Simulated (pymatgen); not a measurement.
# X-ray and neutron powder patterns of BaBrF

BaBrF (space group P4/nmm, No. 129), with a = 4.508 Å and c = 7.441 Å. The two patterns below are simulations from the same structure, for X-rays of 0.1173 Å and neutrons of 1.1545 Å (without magnetic scattering). The axis Q = 4π sin θ/λ doesn’t depend on the wavelength, so lines of the same planes stand at the same place.

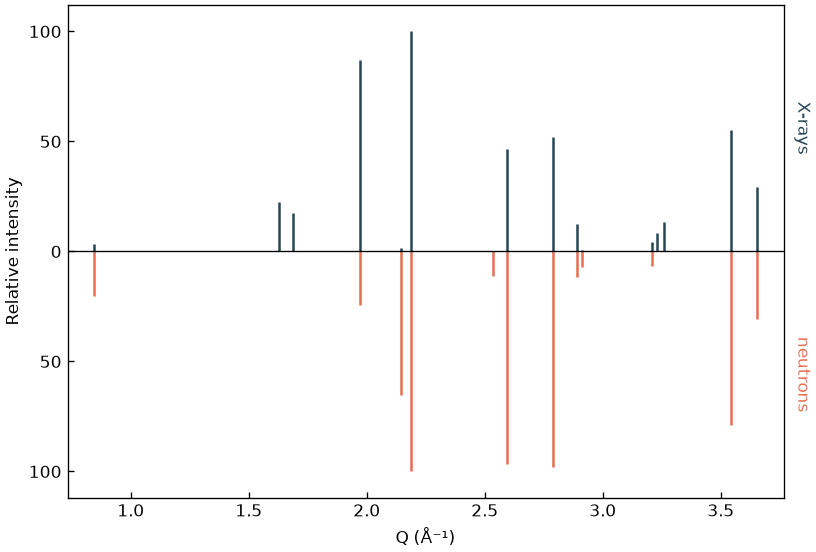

(102), at d = 2.869 Å, is the strongest line with both in the range shown. (111) goes from 2 % with X-rays to 65 % with neutrons. (110) goes from 87 % with X-rays to 24 % with neutrons. X-rays scatter from electrons, so Ba with 56 of them outweighs F with 9, and the atoms' scattering falls off towards high Q. Neutrons scatter from nuclei, without such a fall-off, and with scattering lengths that have nothing to do with the number of electrons: 5.1 fm for Ba, 6.8 fm for Br and 5.7 fm for F. Both patterns are scaled to their strongest line in the range shown; lines under about 2 % are missing.

What the underlying runs cost (pymatgen, BaBrF), all on 1 thread of Arm Neoverse N1, shared host:

| run | wall time |
| --- | --- |
| X-ray powder pattern | 2.7 s |
| neutron powder pattern | 2.7 s |
